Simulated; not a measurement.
# TaSeS: what a guessed cell relaxes into, part 3 of 3

Aim: relax a trial structure of TaSeS and see where it ends.

DFT PBE, scalar-relativistic, plane waves, PAW.

### 5 Spin check on a coarse mesh

Input file input.yaml:

```yaml
crystal:
  lattice:
    - [3.4038622644, -2.8e-09, 0.0]
    - [-1.7019311298, 2.9478311934, 0.0]
    - [0.0, 0.0, 30.39888928]
  atoms:
    - { symbol: Ta, position: [0.0, 0.0, 0.2930548519], spin: 1.0 }
    - { symbol: Se, position: [0.6666666667, 0.3333333333, 0.3498757081] }
    - { symbol: S, position: [0.6666666667, 0.3333333333, 0.243382839] }
  periodic: [true, true, false]
basis:
  ecutwfc: 420
kpoints:
  mp_grid: { grid: [6, 6, 1] }
hamiltonian:
  xc: pbe
scf:
  occupations: { method: gaussian, width: 0.1 }
  lower_state_search: "off"
output:
  forces: true
  stress: true
  eigenvalues: true
  populations: true
magnetization:
  spin_polarized: true
```

The run is started by

```sh
$ dft run input.yaml --threads 1 --pin off --max-ram 2048MiB --backend cpu --events-out ev --progress --plain --runs-dir out
```

The log of the run (excerpt; [...] marks lines left out):

```text
[...]
SCF converged after 16 iterations
Magnetization: 0.4736 μB (17.7368 up, 17.2632 down)
Absolute magnetization: 0.4838 μB (∫|ρ↑−ρ↓|, with the PAW one-centre terms)
Spin contamination: 0.0015 ħ² per cell (⟨S²⟩ above its minimum at these occupations)
Per-site moments (μB) at R_I (Å): [(0.20620964347791026, 1.022310686032117), (0.01666889666570646, 1.079271126757872), (0.026918648403613226, 1.022310686032117)]
[...]
        0.144399      -0.000000       0.000000
       -0.000000       0.144399       0.000000
        0.000000       0.000000       0.000000
  P = ½ c Tr σ = 0.1444 N/m
--- Band table (eV; the first three rows and the last of 14) ---
[... band rows left out ...]
[...]
--- Löwdin populations: 3 sites ---
  site symbol       q [e]    m [muB]
     0     Ta     12.4280     0.4163
     1     Se     16.1654     0.0155
     2      S      6.2028     0.0272
  spilling = 0.005823 (of n_electrons = 35.000000)
```

Run time: 16 s. Hardware: 1 thread of AMD EPYC 7R43 (Zen 3), shared host; peak memory 0.56 GiB.

Per atom:

```tsv
atom	moment in the atom's sphere (μB)	Löwdin electrons
Ta1	0.21	12.43
Se2	0.02	16.17
S3	0.03	6.20
```

The Löwdin counts miss 0.20 of the 35 electrons, which the atomic orbitals do not span, so they are no charges.

The same cell is solved with trial moments on Ta. The largest site moment that stays is 0.21 μB and the cell's total 0.47 μB. The workflow keeps spin only above 0.25 μB on a site, so the next run goes without spin, although a moment survived, so a magnetic state may lie a little lower.

### 6 Final relaxation

The end of the coarse run is the new start.

Input file input.yaml:

```yaml
crystal:
  lattice:
    - [3.4038622644, -2.8e-09, 0.0]
    - [-1.7019311298, 2.9478311934, 0.0]
    - [0.0, 0.0, 30.39888928]
  atoms:
    - { symbol: Ta, position: [0.0, 0.0, 0.2930548519] }
    - { symbol: Se, position: [0.6666666667, 0.3333333333, 0.3498757081] }
    - { symbol: S, position: [0.6666666667, 0.3333333333, 0.243382839] }
  periodic: [true, true, false]
basis:
  ecutwfc: 420
kpoints:
  mp_grid: { grid: [18, 18, 1] }
hamiltonian:
  xc: pbe
scf:
  occupations: { method: gaussian, width: 0.1 }
output:
  forces: true
  stress: true
  eigenvalues: true
  write_density: true
  write_potential: true
  elf: true
  volumetric_format: npy
relax:
  adjacent_minimum: "off"
  f_tol: 0.01
  max_steps: 80
  cell: { stress_2d_tol: 0.02 }
```

The run is started by

```sh
$ dft run input.yaml --threads 1 --pin off --max-ram 2048MiB --backend cpu --events-out ev --progress --plain --runs-dir out
```

The log of the run (excerpt; [...] marks lines left out):

```text
Warning: RAYON_NUM_THREADS=1 ignored (pool sized by the plan → 1); use --threads N
[...]
Pseudopotentials: kind: paw
Pseudopotential: Ta, paw, valence charge 13, recommended cutoff 420 eV (normal), Ta.paw
Pseudopotential: Se, paw, valence charge 16, recommended cutoff 420 eV (normal), Se.paw
Pseudopotential: S, paw, valence charge 6, recommended cutoff 420 eV (normal), S.paw
Functional definition: PBE
[...]
Crystal: 3 atoms, lattice volume = 305.023 Å³
[...]
  cell:  # Å, volume = 305.4798 Å³
    - [3.4064111409969153, -2.7877266355447347e-9, -1.4427326296670626e-130]
    - [-1.7032055680842157, 2.9500385852315274, -1.0571002488340784e-130]
    - [-1.2884619327676257e-129, -1.834006244088067e-129, 30.39888928]
  atoms:
    - { symbol: Ta, position: [-3.700743415524894e-17, -4.9363310857994705e-34, 0.29305097684658843] }
    - { symbol: Se, position: [0.6666666666666667, 0.33333333333333337, 0.34980003428309925] }
    - { symbol: S, position: [0.6666666666666667, 0.33333333333333337, 0.2434623878703126] }
```

It took 2.4 min on 1 thread of AMD EPYC 7R43 (Zen 3), shared host; peak memory 0.66 GiB.

Relaxation path:

```tsv
step	energy from step 1 (eV/cell)	largest force component (eV/Å)	area (Å²)
1	0.0000	0.0258	10.034
2	0.0001	0.0584	10.066
3	-0.0001	0.0062	10.049
4	-0.0001	0.0062	10.049
```

Step 1 is the start. The plane-wave basis is chosen anew at step 4, where the geometry repeats and the energy can jump. Not accepted: step 2.

```tsv
	before	after
a (Å)	3.404	3.406
b (Å)	3.404	3.406
γ (°)	120.0	120.0
area (Å²/atom)	3.34	3.35
thickness between outermost nuclei (Å)	3.24	3.23
shortest distance (Å)	2.478	2.478
layer group	p3m1 (No. 69)	p3m1 (No. 69)
```

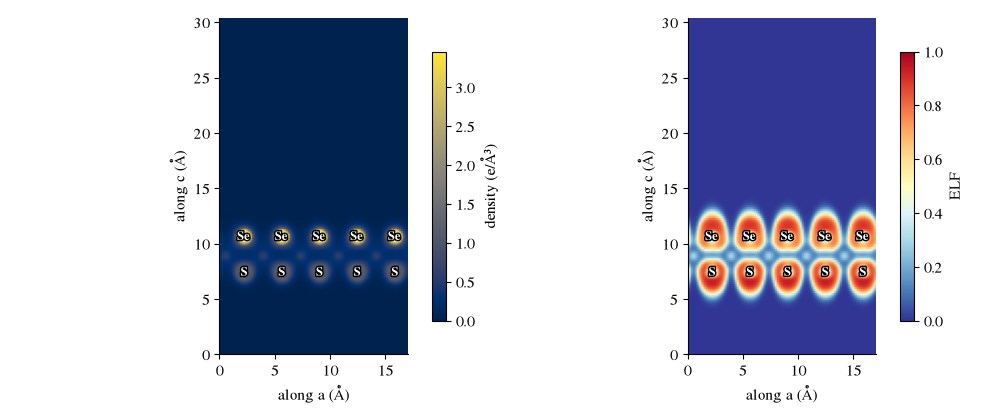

Density (left) and ELF (right) in a lattice plane of the grid's cell (edges 3.41 and 30.40 Å, at 0.333 of the third edge), which holds Se and S. Only atoms in the plane are labelled; the density scale stops at 3.46 e/Å³. Both are smooth fields of the valence electrons: close to the nuclei they are not physical.

Maxima of ELF outside the ion cores: 0.94 beside S, off the lines to its neighbours, 0.8 Å from S; 0.89 beside Se, off the lines to its neighbours, 1.0 Å from Se; 0.87 on the S–Ta line, 0.8 Å from S.

### 7 Variant: xc rpbe, dr2_threshold 1.0e-08, ecutwfc left out

Input file input.yaml:

```yaml
crystal:
  lattice:
    - [3.406411141, -2.8e-09, 0.0]
    - [-1.7032055681, 2.9500385852, 0.0]
    - [0.0, 0.0, 30.39888928]
  atoms:
    - { symbol: Ta, position: [0.0, 0.0, 0.2930509768] }
    - { symbol: Se, position: [0.6666666667, 0.3333333333, 0.3498000343] }
    - { symbol: S, position: [0.6666666667, 0.3333333333, 0.2434623879] }
  periodic: [true, true, false]
kpoints:
  mp_grid: { grid: [18, 18, 1] }
hamiltonian:
  xc: rpbe
scf:
  occupations: { method: gaussian, width: 0.1 }
  convergence: { dr2_threshold: 1.0e-08 }
output:
  forces: true
  eigenvalues: true
  stress: true
```

The run is started by

```sh
$ dft run input.yaml --threads 1 --pin off --max-ram 2048MiB --backend cpu --events-out ev --progress --plain --runs-dir out
```

The log of the run (excerpt; [...] marks lines left out):

```text
Warning: output.stress: scf.convergence.dr2_threshold = 1e-8 eV is looser than the 3e-10 eV advised for a printed stress (1e-10 eV for each atom of the cell: 3). What an SCF threshold leaves in a stress goes as its square root, and in the free energy as the threshold itself, and one [...]
Warning: RAYON_NUM_THREADS=1 ignored (pool sized by the plan → 1); use --threads N
[...]
Pseudopotentials: kind: paw
Pseudopotential: Ta, paw, valence charge 13, recommended cutoff 420 eV (normal), Ta.paw
Pseudopotential: Se, paw, valence charge 16, recommended cutoff 420 eV (normal), Se.paw
[...]
SCF converged after 9 iterations
Free energy (F): -16328.290106 eV
[...]
E sigma→0 (E₀):  -16328.283329 eV
Entropy (-TS):   -0.013554 eV (-4.518 meV/atom)
Fermi energy:    -5.495109 eV
[...]
--- Forces (eV/Å), atoms counted from 1 ---
  atom   1  Ta     0.00000000     0.00000000     0.01253634
  atom   2  Se    -0.00000000    -0.00000000     0.18876496
  atom   3  S      0.00000000    -0.00000000    -0.20129744
[...]
--- 2D stress c σ (N/m, compression-positive) ---
        1.488145       0.000000       0.000000
        0.000000       1.488145       0.000000
        0.000000       0.000000       0.000000
  P = ½ c Tr σ = 1.4881 N/m
--- Band table (eV; the first three rows and the last of 37) ---
[... band rows left out ...]
[...]
```

Run time: 21 s. Hardware: 1 thread of AMD EPYC 7R43 (Zen 3), shared host; peak memory 0.62 GiB.

```tsv
run	ending	energy change	gap (eV)	force (eV/Å)	cycles	time
step 6	converged	-	0.00	0.01	-	2.4 min
variant	converged	not comparable	0.00	0.20	9	21 s
```

A change of functional puts the total energy on another scale; the largest force goes from 0.01 to 0.20 eV/Å.

### 8 What came out

What follows sums up all 3 parts. Changes of volume or cell count from the first structure of part 1.

| quantity | value |
| --- | --- |
| symmetry at the end (tolerance 0.05 Å) | layer group p3m1 (No. 69) |
| relaxed cell | a = 3.406 Å, b = 3.406 Å, γ = 120.0° |
| area | 3.35 Å²/atom |
| thickness between outermost nuclei | 3.23 Å |
| energy over the elements | -0.94 eV/atom |
| gap on the mesh | none (metal) |

The layer group p3m1 (No. 69) is kept, and the area per atom shrinks by 3.2 % from the first guess. It lies below the elements, which doesn't yet make it stable: competing phases were not computed in this session. No finished test with a distortion of lower symmetry is shown, so the end may be a saddle point. Spin-orbit coupling is left out for Ta. Some metallic runs here have no spin polarisation while others do, so their energies compare only roughly. Other magnetic orders were not searched. The last relaxation has no spin, and with this many d or unpaired electrons a magnetic state may lie lower.
